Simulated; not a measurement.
# ScCuO2: optics and band edges

Aim: levels on a fine mesh, and what follows from them: optical spectra of independent particles, band edges or the Fermi surface. Runs: cell and atoms relaxed (PAW); reference run (PAW); unstrained (PAW); zone-centre phonons (PAW); cell relaxed at -2 GPa (PAW); under -2 GPa (PAW); zone-centre phonons under -2 GPa (PAW); cell relaxed at 2 GPa (PAW); under 2 GPa (PAW).

Program: an electronic-structure code. Level of theory: DFT r²SCAN, frozen-core PAW, scalar-relativistic unless said. These are calculated values, not measurements.

1 further run of the same task is left out (it didn't finish).

### Step 1. The starting structure

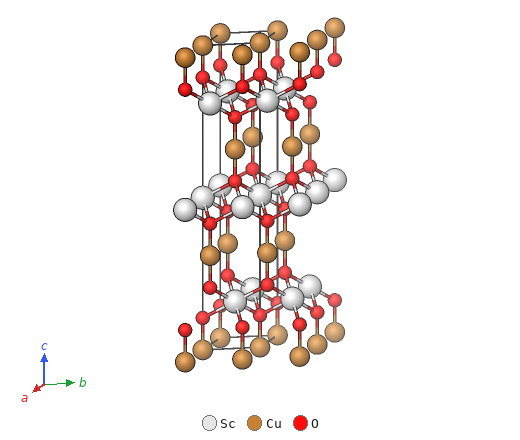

The starting structure, seen slightly off an axis (scandium white, copper orange, oxygen red). 2×2×1 cells are drawn. Atoms on the faces are drawn again on the opposite ones. The cell drawn here is the conventional one.

Coordinates:

```cif
data_structure
_symmetry_space_group_name_H-M 'R-3m:H'
_symmetry_Int_Tables_number 166
_cell_length_a 3.2155
_cell_length_b 3.2155
_cell_length_c 17.0890
_cell_angle_alpha 90.000
_cell_angle_beta 90.000
_cell_angle_gamma 120.000
_cell_volume 153.02
loop_
_atom_site_label
_atom_site_type_symbol
_atom_site_symmetry_multiplicity
_atom_site_Wyckoff_symbol
_atom_site_fract_x
_atom_site_fract_y
_atom_site_fract_z
_atom_site_occupancy
Sc1 Sc 3 b 0.66667 0.33333 0.83333 1
Cu1 Cu 3 a 0.00000 0.00000 0.00000 1
O1 O 6 c 0.33333 0.66667 0.77187 1
```

Cartesian axes are those of the input's lattice vectors. The structure goes back to a database entry.

### Step 2. Cell and atoms relaxed, PAW

input.yaml reads:

```yaml
crystal:
  lattice:
    - [1.60775000001, 0.92823489529, 5.6963333333]
    - [-1.60775000001, 0.92823489529, 5.6963333333]
    - [0.0, -1.85646979059, 5.6963333333]
  atoms:
    - { symbol: Sc, position: [0.5, 0.5, 0.5] }
    - { symbol: Cu, position: [0.0, 0.0, 0.0] }
    - { symbol: O, position: [0.1052, 0.1052, 0.1052] }
    - { symbol: O, position: [0.8948, 0.8948, 0.8948] }
kpoints:
  mp_grid: { grid: [14, 14, 14] }
scf:
  occupations: { method: fermi_dirac, width: 0.08 }
hamiltonian:
  xc: r2scan
  pseudopotentials: { kind: paw }
relax:
  f_tol: 0.002
  max_steps: 80
  cell: {}
output:
  forces: true
  stress: true
```

On the command line:

```sh
dft run input.yaml --threads 1 --pin off --max-ram 3072MiB --backend cpu --events-out ev --progress --plain --runs-dir out
```

Log (excerpt; [...] marks lines left out):

```text
[...]
Pseudopotentials: kind: paw
Pseudopotential: Sc, paw, valence charge 11, recommended cutoff 500 eV (meta_gga), Sc.paw
Pseudopotential: Cu, paw, valence charge 19, recommended cutoff 500 eV (meta_gga), Cu.paw
Pseudopotential: O, paw, valence charge 6, recommended cutoff 500 eV (meta_gga), O.paw
Functional definition: r2SCAN
[...]
Crystal: 4 atoms, lattice volume = 51.006 Å³
Basis set: ecut = 500 eV, 1275 PW (Γ), FFT grids on a1−a3, a2−a3, a3, exchange–correlation on 96×96×180 points (64 copies of the dense FFT grid, shifted against one another)
Bands: 26, of which v1, the nominal top of the filled ones, is band 21 counted from 1 (20 counted from 0)
Symmetry: 12 space group operations
[...]
SCF iter   1: F=—  HF=-9914.127891 eV  |F-HF|=—  |Δ(HF+E_count)|=         —  Δρ=2.68e-2  dr2=2.85e-1  dr2_τ=1.51e-1  ethr=1.77e-3  ⟨swp⟩=4.4  Hψ=26327  notcnv=0
[...]
relax step   1: F+E_penalty+E_count = -9914.15625923 eV  Δ(F+E_penalty+E_count) = +0.000e0 eV  max|allowed force component| = 8.342e-1 eV/Å  Δτ_max = 0.0000 Å  P = -0.716 GPa  Ω = 51.006 Å³  (8 SCF iters, dr2 threshold 1.00e-7 eV, accepted)
[...]
relax step   2: F+E_penalty+E_count = -9914.17500407 eV  Δ(F+E_penalty+E_count) = -1.874e-2 eV  max|allowed force component| = 1.664e-1 eV/Å  Δτ_max = 0.0318 Å  P = +0.474 GPa  Ω = 50.897 Å³  energy of the carried Pulay correction = +7.685e-5 eV  (7 SCF iters, dr2 threshold 4.00e-7 eV, accepted)
[...]
SCF iter   4: F=—  HF=-9914.179685 eV  |F-HF|=—  |Δ(HF+E_count)|=   3.04e-6  Δρ=2.29e-4  dr2=1.43e-5  dr2_τ=1.14e-6  ethr=9.92e-8  ⟨swp⟩=2.0  Hψ=10642  notcnv=0
```

### Step 3. The output, continued: cell and atoms relaxed by PAW

The log, continued:

```text
SCF iter   5: F=—  HF=-9914.179685 eV  |F-HF|=—  |Δ(HF+E_count)|=   2.41e-8  Δρ=5.53e-5  dr2=5.94e-7  dr2_τ=1.46e-7  ethr=3.41e-8  ⟨swp⟩=2.0  Hψ=10526  notcnv=0
SCF iter   6: F=-9914.179685 eV  HF=-9914.179685 eV  |F-HF|=3.18e-8  |Δ(HF+E_count)|=   4.76e-7  Δρ=2.11e-5  dr2=1.10e-7  dr2_τ=1.11e-8  ethr=9.52e-10  ⟨swp⟩=4.0  Hψ=23466  notcnv=0
SCF 3 converged in 6 iterations: F = -9914.179685 eV  dr2 = 1.10e-7
relax step   3: F+E_penalty+E_count = -9914.17968516 eV  Δ(F+E_penalty+E_count) = -4.681e-3 eV  max|allowed force component| = 9.230e-2 eV/Å  Δτ_max = 0.0025 Å  P = +0.346 GPa  Ω = 50.798 Å³  energy of the carried Pulay correction = +1.472e-4 eV  (6 SCF iters, dr2 threshold 4.00e-7 eV, accepted)
Crystal: 4 atoms, lattice volume = 50.843 Å³
iter 1 solved again at ethr=3.51e-7 eV; its pass at ethr=3.10e-3 eV (dr2=1.48e-4 eV) is discarded
SCF iter   1: F=—  HF=-9914.180194 eV  |F-HF|=—  |Δ(HF+E_count)|=         —  Δρ=6.97e-4  dr2=1.40e-4  dr2_τ=6.04e-4  ethr=3.51e-7  ⟨swp⟩=2.0  Hψ=37553  notcnv=0
preconditioner: auto → none  [insulator: Δε(μ)=2.474 eV  Ē_g=14.212 eV  σ=0.080 eV  W_gap=1.00  n_scr=16 (ndim 8)  ℏωp=29.5 eV  f_vac=0.018  D(μ)=0.00/eV (n_scr^D=0)  ε∞_Penn≈5.3]
SCF iter   2: F=—  HF=-9914.180589 eV  |F-HF|=—  |Δ(HF+E_count)|=   3.95e-4  Δρ=4.48e-4  dr2=7.03e-5  dr2_τ=5.85e-6  ethr=3.32e-7  ⟨swp⟩=2.0  Hψ=13536  notcnv=0
SCF iter   3: F=—  HF=-9914.180575 eV  |F-HF|=—  |Δ(HF+E_count)|=   1.39e-5  Δρ=3.48e-4  dr2=3.43e-5  dr2_τ=5.01e-7  ethr=1.67e-7  ⟨swp⟩=2.0  Hψ=12623  notcnv=0
SCF iter   4: F=—  HF=-9914.180573 eV  |F-HF|=—  |Δ(HF+E_count)|=   2.62e-6  Δρ=1.19e-4  dr2=5.35e-6  dr2_τ=5.91e-7  ethr=8.17e-8  ⟨swp⟩=2.0  Hψ=9418  notcnv=0
SCF iter   5: F=-9914.180572 eV  HF=-9914.180572 eV  |F-HF|=1.53e-7  |Δ(HF+E_count)|=   5.52e-7  Δρ=2.49e-5  dr2=2.79e-7  dr2_τ=2.64e-8  ethr=9.52e-10  ⟨swp⟩=3.0  Hψ=29874  notcnv=0
SCF 4 converged in 5 iterations: F = -9914.180572 eV  dr2 = 2.79e-7
relax step   4: F+E_penalty+E_count = -9914.18057184 eV  Δ(F+E_penalty+E_count) = -8.867e-4 eV  max|allowed force component| = 5.949e-3 eV/Å  Δτ_max = 0.0006 Å  P = +0.001 GPa  Ω = 50.843 Å³  energy of the carried Pulay correction = +1.149e-4 eV  (5 SCF iters, dr2 threshold 4.00e-7 eV, accepted)
iter 1 solved again at ethr=1.24e-9 eV; its pass at ethr=3.10e-3 eV (dr2=5.19e-7 eV) is discarded
SCF iter   1: F=—  HF=-9914.180574 eV  |F-HF|=—  |Δ(HF+E_count)|=         —  Δρ=3.46e-5  dr2=5.28e-7  dr2_τ=2.61e-6  ethr=1.24e-9  ⟨swp⟩=2.0  Hψ=36611  notcnv=0
preconditioner: auto → none  [insulator: Δε(μ)=2.465 eV  Ē_g=14.213 eV  σ=0.080 eV  W_gap=1.00  n_scr=16 (ndim 8)  ℏωp=29.5 eV  f_vac=0.018  D(μ)=0.00/eV (n_scr^D=0)  ε∞_Penn≈5.3]
SCF iter   2: F=—  HF=-9914.180574 eV  |F-HF|=—  |Δ(HF+E_count)|=   3.93e-7  Δρ=3.67e-5  dr2=5.00e-7  dr2_τ=2.10e-8  ethr=1.24e-9  ⟨swp⟩=2.0  Hψ=11866  notcnv=0
SCF iter   3: F=—  HF=-9914.180574 eV  |F-HF|=—  |Δ(HF+E_count)|=   4.72e-8  Δρ=1.79e-5  dr2=1.01e-7  dr2_τ=4.29e-9  ethr=1.19e-9  ⟨swp⟩=2.0  Hψ=10375  notcnv=0
SCF iter   4: F=—  HF=-9914.180574 eV  |F-HF|=—  |Δ(HF+E_count)|=   5.49e-9  Δρ=8.93e-6  dr2=1.77e-8  dr2_τ=1.99e-9  ethr=2.40e-10  ⟨swp⟩=2.0  Hψ=10176  notcnv=0
SCF iter   5: F=-9914.180574 eV  HF=-9914.180574 eV  |F-HF|=7.91e-10  |Δ(HF+E_count)|=   6.19e-9  Δρ=2.57e-6  dr2=1.60e-9  dr2_τ=3.17e-10  ethr=5.27e-12  ⟨swp⟩=2.9  Hψ=30001  notcnv=0
SCF 5 converged in 5 iterations: F = -9914.180574 eV  dr2 = 1.60e-9
relax step   5: F+E_penalty+E_count = -9914.18057407 eV  Δ(F+E_penalty+E_count) = -2.230e-6 eV  max|allowed force component| = 2.090e-4 eV/Å  Δτ_max = 0.0002 Å  P = +0.003 GPa  Ω = 50.843 Å³  energy of the carried Pulay correction = +1.154e-4 eV  (5 SCF iters, dr2 threshold 2.21e-9 eV, accepted)
Initial wavefunctions: pseudopotential atomic-orbital guess (no wavefunctions were taken with the density)
iter 1 solved again at ethr=4.81e-8 eV; its pass at ethr=3.10e-3 eV (dr2=2.02e-5 eV) is discarded
SCF iter   1: F=—  HF=-9914.180453 eV  |F-HF|=—  |Δ(HF+E_count)|=         —  Δρ=1.29e-5  dr2=1.23e-8  dr2_τ=4.78e-8  ethr=4.81e-8  ⟨swp⟩=3.0  Hψ=47817  notcnv=0
preconditioner: auto → none  [insulator: Δε(μ)=2.466 eV  Ē_g=14.213 eV  σ=0.080 eV  W_gap=1.00  n_scr=16 (ndim 8)  ℏωp=29.5 eV  f_vac=0.018  D(μ)=0.00/eV (n_scr^D=0)  ε∞_Penn≈5.3]
SCF iter   2: F=—  HF=-9914.180451 eV  |F-HF|=—  |Δ(HF+E_count)|=   2.29e-6  Δρ=6.63e-6  dr2=3.49e-9  dr2_τ=2.73e-9  ethr=2.92e-11  ⟨swp⟩=2.0  Hψ=13098  notcnv=0
SCF iter   3: F=—  HF=-9914.180451 eV  |F-HF|=—  |Δ(HF+E_count)|=   6.54e-9  Δρ=2.34e-6  dr2=1.66e-9  dr2_τ=6.15e-11  ethr=8.32e-12  ⟨swp⟩=2.0  Hψ=11232  notcnv=0
SCF iter   4: F=—  HF=-9914.180451 eV  |F-HF|=—  |Δ(HF+E_count)|=  3.29e-10  Δρ=1.49e-6  dr2=6.28e-10  dr2_τ=2.78e-11  ethr=3.95e-12  ⟨swp⟩=2.0  Hψ=13249  notcnv=0
SCF iter   5: F=-9914.180451 eV  HF=-9914.180451 eV  |F-HF|=1.27e-11  |Δ(HF+E_count)|=  6.55e-11  Δρ=4.32e-7  dr2=2.50e-11  dr2_τ=9.57e-12  ethr=1.00e-12  ⟨swp⟩=3.0  Hψ=26365  notcnv=0
SCF 6 converged in 5 iterations: F = -9914.180451 eV  dr2 = 2.50e-11
relax step   6: F+E_penalty+E_count = -9914.18045106 eV  Δ(F+E_penalty+E_count) = +1.230e-4 eV  max|allowed force component| = 2.700e-4 eV/Å  Δτ_max = 0.0000 Å  P = +0.002 GPa  Ω = 50.843 Å³  stress off target by 1.20e-2 GPa  SCF on the basis re-selected at this cell (its energy is not comparable with the rows above)  (5 SCF iters)
basis re-selected at this cell: Δ(F+E_penalty+E_count) = +1.230e-4 eV, ΔP = -0.001 GPa vs the last step (what re-selecting the basis moved, of the pressure what is left beyond the Pulay correction that the steps carried, after the strain that the cell walked since its last selection, with what the two solves' SCF thresholds leave and, on support functions, any second-order correction that the steps lacked; it is no measure of the basis error at this ecutwfc). This SCF's stress stands 1.20e-2 GPa from its target on what of the cell is left free (relax.cell.stress_tol is 5.00e-2 GPa) and its largest allowed force component is 2.70e-4 eV/Å (relax.f_tol is 2.00e-3 eV/Å): within both
SCF converged after 5 iterations
Free energy (F): -9914.180451 eV
Harris-Foulkes:  -9914.180451 eV  (|F-HF|=1.27e-11)
Internal energy: -9914.180451 eV  (E = F + TS)
E sigma→0 (E₀):  -9914.180451 eV
Entropy (-TS):   -0.000000 eV (-0.000 meV/atom)
Fermi energy:    10.744126 eV
--- Per-component energies (eV) ---
  E_band       = -673.057473
  E_kinetic    = 916.374522
  E_local      = -6607.514207  (includes V_loc(G=0)·N_el)
  E_nonlocal   = 572.937913
  E_hartree    = 2791.893006
  E_xc         = -331.904875
  E_vxc        = -478.920071  (∫ρ·V_xc dr)
  E_paw        = -2964.935999  (= ΣΔE_a)
  E_vpaw       = -691.462571  (= ΣTr[D̂ρ^β])
  E_aug_tail   = 0.002090  (compensation charges beyond the density's cutoff)
  E_vtau       = 31.738437  (kinetic-family band-sum trace: ∫τ·v_τ [+ j·A + Jᵃ·Aᵃ] dr)
  E_ewald      = -4290.429419
  E_core_change = -0.603482  (= ΣΔE_core)
  E_smearing   = -0.000000  (= −TS)
  E_closure    = 0.000000  (closes the sum)
  Σ components = -9914.180451   (vs F -9914.180451, Δ=0.00e0)
--- Forces (eV/Å), atoms counted from 1 ---
  atom   1  Sc     0.00000000    -0.00000000     0.00000000
  atom   2  Cu     0.00000000     0.00000000     0.00000000
  atom   3  O     -0.00000000    -0.00000000     0.00027003
  atom   4  O      0.00000000     0.00000000    -0.00027003
  max |Σ_I F_I| component: 2.31e-18 eV/Å
--- Stress (GPa, compression-positive) ---
       -0.003512       0.000000       0.000000
        0.000000      -0.003512      -0.000000
        0.000000      -0.000000       0.011995
  P = ⅓ Tr σ = 0.0017 GPa (0.017 kbar)
--- Relaxed structure (5 steps of the walk, 5 accepted, 1 SCFs on fresh bases) ---
  F+E_penalty+E_count = -9914.18045106 eV   max|allowed force component| = 2.700e-4 eV/Å   (the final SCF, on the basis selected at the relaxed cell)
  cell:  # Å, volume = 50.8426 Å³
    - [1.6079080957596628, 0.9283261719173592, 5.676947712666285]
    - [-1.6079080957596628, 0.9283261719173592, 5.676947712666285]
    - [-4.385820562383906e-34, -1.8566523438397002, 5.676947712665471]
  atoms:
    - { symbol: Sc, position: [0.4999999999999999, 0.4999999999999999, 0.4999999999999999] }
    - { symbol: Cu, position: [-1.903333441090638e-20, -1.903333441090654e-20, -1.9033334410831955e-20] }
    - { symbol: O, position: [0.10695810052312485, 0.10695810052312485, 0.10695810052312484] }
    - { symbol: O, position: [0.8930418994768752, 0.8930418994768752, 0.893041899476875] }
```

Wall time 9.3 min (1 thread of AMD EPYC, shared host); peak memory 0.79 GiB.

Step by step:

| step | energy from step 1 (eV/cell) | largest force component (eV/Å) | pressure (GPa) | volume (Å³) |
| --- | --- | --- | --- | --- |
| 1 | 0.0000 | 0.8342 | -0.72 | 51.01 |
| 2 | -0.0187 | 0.1664 | 0.47 | 50.90 |
| 3 | -0.0234 | 0.0923 | 0.35 | 50.80 |
| 4 | -0.0243 | 0.0059 | 0.00 | 50.84 |
| 5 | -0.0243 | 0.0002 | 0.00 | 50.84 |
| 6 | -0.0242 | 0.0003 | 0.00 | 50.84 |

Step 1 is the start. Step 6 repeats the geometry before on a plane-wave basis chosen anew for that cell, so the energy can jump there without any move; the table keeps such jumps.

| input's cell | before | after | change |
| --- | --- | --- | --- |
| a (Å) | 5.991 | 5.973 | -0.3 % |
| b (Å) | 5.991 | 5.973 | -0.3 % |
| c (Å) | 5.991 | 5.973 | -0.3 % |
| α (°) | 31.13 | 31.23 | +0.10° |
| β (°) | 31.13 | 31.23 | +0.10° |
| γ (°) | 31.13 | 31.23 | +0.10° |
| volume (Å³/atom) | 12.75 | 12.71 | -0.3 % |

The largest move, 0.03 Å, apart from the change of the cell, is shared by several atoms, O3 among them.

### Step 4. Reference run, fine mesh, PAW

input.yaml reads:

```yaml
crystal:
  lattice:
    - [1.60790809576, 0.92832617192, 5.67694771267]
    - [-1.60790809576, 0.92832617192, 5.67694771267]
    - [0.0, -1.85665234384, 5.67694771267]
  atoms:
    - { symbol: Sc, position: [0.5, 0.5, 0.5] }
    - { symbol: Cu, position: [0.0, 0.0, 0.0] }
    - { symbol: O, position: [0.106958100523, 0.106958100523, 0.106958100523] }
    - { symbol: O, position: [0.893041899477, 0.893041899477, 0.893041899477] }
kpoints:
  mp_grid: { grid: [8, 8, 8] }
scf:
  occupations: { method: fixed }
hamiltonian:
  xc: r2scan
  pseudopotentials: { kind: paw }
output:
  forces: true
  stress: true
  eigenvalues: true
  eigenstates:
    nscf_kmesh: { grid: [12, 12, 12] }
    de_dk: true
    e_range: [-9, 12.46562967401]
checkpoint:
  write: ck
  write_wavefunctions: false
```

On the command line:

```sh
dft run input.yaml --threads 1 --pin off --max-ram 3072MiB --backend cpu --events-out ev --progress --plain --runs-dir out
```

Log (excerpt; [...] marks lines left out):

```text
[...]
[... 5 set-up lines as earlier in the session ...]
[...]
Crystal: 4 atoms, lattice volume = 50.843 Å³
[...]
--- Stress (GPa, compression-positive) ---
       -0.003167       0.000000       0.000000
        0.000000      -0.003167      -0.000000
        0.000000      -0.000000       0.011995
  P = ⅓ Tr σ = 0.0019 GPa (0.019 kbar)
--- Band table (eV; the first three rows and the last of 65) ---
[... band rows left out ...]
[...]
--- Fermi surface from the table of eigenstates not read: on its mesh, or on one of the eight of every second point, the electrons fill whole bands (an insulator's do; a metal wants a denser output.eigenstates.nscf_kmesh) ---
```

Wall time 86 s (1 thread of AMD EPYC, shared host); peak memory 0.54 GiB.

On the fine mesh the gap is 2.466 eV and the least direct gap 2.466 eV.

(Continued in part 2 of 4.)
